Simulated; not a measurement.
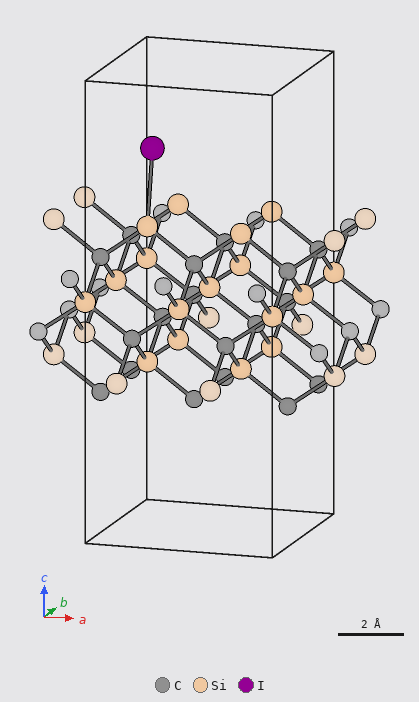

Figure 1. The starting structure (ball-and-stick view of the cell of the calculation, with the vacuum cut short, seen slightly off an axis; neighbours outside the cell are drawn fainter). An atom can appear more than once, as a periodic image.

# Geometry relaxation of Si12C12I (part 1 of 4)

- system: Si12C12I (slab, 25 atoms in the cell)
- method: DFT LDA, scalar-relativistic, plane waves, PAW, PAW set soft_1, spin-polarised

The structure derives from an entry of the Crystallography Open Database. The input holds or restrains some coordinates. Forces given for the steps count only the free coordinates. Figures and captions count atoms from 1; the log counts them from 0 in places.

**Input**
```yaml
crystal:
  lattice:
    - [6.1222252077, 0.0, 0.0]
    - [0.0, 6.1222252077, 0.0]
    - [0.0, 0.0, 20.9044993561]
  atoms:
    - { symbol: C, position: [0.0, 0.25, 0.1913463667] }
    - { symbol: C, position: [0.0, 0.75, 0.1913463667] }
    - { symbol: C, position: [0.5, 0.25, 0.1913463667] }
    - { symbol: C, position: [0.5, 0.75, 0.1913463667] }
    - { symbol: Si, position: [0.25, 0.25, 0.2431183189] }
    - { symbol: Si, position: [0.25, 0.75, 0.2431183189] }
    - { symbol: Si, position: [0.75, 0.25, 0.2431183189] }
    - { symbol: Si, position: [0.75, 0.75, 0.2431183189] }
    - { symbol: C, position: [0.25, 0.0, 0.294890271] }
    - { symbol: C, position: [0.25, 0.5, 0.294890271] }
    - { symbol: C, position: [0.75, 0.0, 0.294890271] }
    - { symbol: C, position: [0.75, 0.5, 0.294890271] }
    - { symbol: Si, position: [0.0, 0.0, 0.3454508582] }
    - { symbol: Si, position: [0.0, 0.5, 0.3454508582] }
    - { symbol: Si, position: [0.5, 0.0, 0.3454508582] }
    - { symbol: Si, position: [0.5, 0.5, 0.3454508582] }
    - { symbol: C, position: [0.0, 0.25, 0.3975221328] }
    - { symbol: C, position: [0.0, 0.75, 0.3975221328] }
    - { symbol: C, position: [0.5, 0.25, 0.3975221328] }
    - { symbol: C, position: [0.5, 0.75, 0.3975221328] }
    - { symbol: Si, position: [0.25, 0.25, 0.4498791957] }
    - { symbol: Si, position: [0.25, 0.75, 0.4498791957] }
    - { symbol: Si, position: [0.75, 0.25, 0.4498791957] }
    - { symbol: Si, position: [0.75, 0.75, 0.4498791957] }
    - { symbol: I, position: [0.25, 0.3333333333, 0.5639426156], spin: 1.0 }
basis:
  ecutwfc: 420
kpoints:
  mp_grid: { grid: [5, 5, 1] }
hamiltonian:
  xc: lda
  pseudopotentials: { kind: paw, paw: { folder: soft_1 } }
scf:
  occupations: { method: gaussian, width: 0.05 }
output:
  forces: true
  eigenvalues: true
  populations: true
  write_density: true
  write_potential: true
  elf: true
  volumetric_format: npy
magnetization:
  spin_polarized: true
relax:
  adjacent_minimum: "off"
  f_tol: 0.025
  max_steps: 16
  constraints:
    - { sites: [0, 1, 2, 3, 4, 5, 6, 7, 8, 9, 10, 11, 12, 13, 14, 15, 16, 17, 18, 19, 20, 21, 22, 23] }
    - { sites: [24], fix: xy }
efield:
  axis: 3
  dipole_correction: true
  ramp_width: 0.04
```

Run on 4 threads of Arm Neoverse N1, 98 GiB of memory available, shared host.

Command:
```bash
dft run input.yaml --threads 4 --pin off --max-ram 12288MiB --backend cpu --events-out ev --progress --plain --runs-dir out
```

**What the program printed**
```
Warning: [file] the record states the generating functional pbe (its physics header spells it `PBE`), which answers neither for hamiltonian.xc's functional nor for the lda family's — results may be inconsistent (PPs are generated against a specific XC)
Warning: [file] the record states the generating functional pbe (its physics header spells it `PBE`), which answers neither for hamiltonian.xc's functional nor for the lda family's — results may be inconsistent (PPs are generated against a specific XC)
Warning: [file] the record states the generating functional pbe (its physics header spells it `PBE`), which answers neither for hamiltonian.xc's functional nor for the lda family's — results may be inconsistent (PPs are generated against a specific XC)
Engine: dft, aarch64-unknown-linux-gnu
Pseudopotentials: kind: paw
Pseudopotential: C, paw, valence charge 4, recommended cutoff 420 eV (normal), [file]
Pseudopotential: Si, paw, valence charge 4, recommended cutoff 420 eV (normal), [file]
Pseudopotential: I, paw, valence charge 17, recommended cutoff 420 eV (normal), [file]
Functional definition: SPW92
  exchange = slater_x
  correlation = pw_c
Crystal: 25 atoms, lattice volume = 783.535 Å³
Basis set: ecut = 420 eV, 15353 PW (Γ)
Bands: 82, of which v1, the nominal top of the filled ones, is band 57 counted from 1 (56 counted from 0)
Symmetry: 2 space group operations
k-points: 9 of 25 (time reversal used)
Non-local potential: C, projectors of the file, l = 0: 2, l = 1: 2, l = 2: 1
Non-local potential: Si, projectors of the file, l = 0: 2, l = 1: 2, l = 2: 1
Non-local potential: I, projectors of the file, l = 0: 2, l = 1: 2, l = 2: 2, l = 3: 1
PAW form: soft (Blöchl's): semilocal exchange-correlation on the pseudo side does not see the compensation charge
PAW frozen core: C, regenerated for the run's functional, and the local potential with it (the file was generated under x = pbe(κ = 0.804, μ = 0.2195149727645171), c = pbe(β = 0.06672455060314922))
PAW frozen core: Si, regenerated for the run's functional, and the local potential with it (the file was generated under x = pbe(κ = 0.804, μ = 0.2195149727645171), c = pbe(β = 0.06672455060314922))
PAW frozen core: I, regenerated for the run's functional, and the local potential with it (the file was generated under x = pbe(κ = 0.804, μ = 0.2195149727645171), c = pbe(β = 0.06672455060314922))
PAW one-centre angular grid: C, 110 points (default); XC on 64 Gauss nodes
PAW one-centre angular grid: Si, 110 points (default); XC on 64 Gauss nodes
PAW one-centre angular grid: I, 590 points (default); XC on 64 Gauss nodes
Initial density: superposition of atomic densities (neutral atoms: chi_scale 0, normalization atom)
Starting moments: Σ|m| = 1 μB on 1 of 25 sites
Initial wavefunctions: pseudopotential atomic-orbital guess
Functional: x = slater, c = lda
```

The LDA relaxation behind this (25 atoms in its input) took 13 min (wall time) on 4 threads of Arm Neoverse N1. The machine was shared, so the time is rough. The program was a development build.
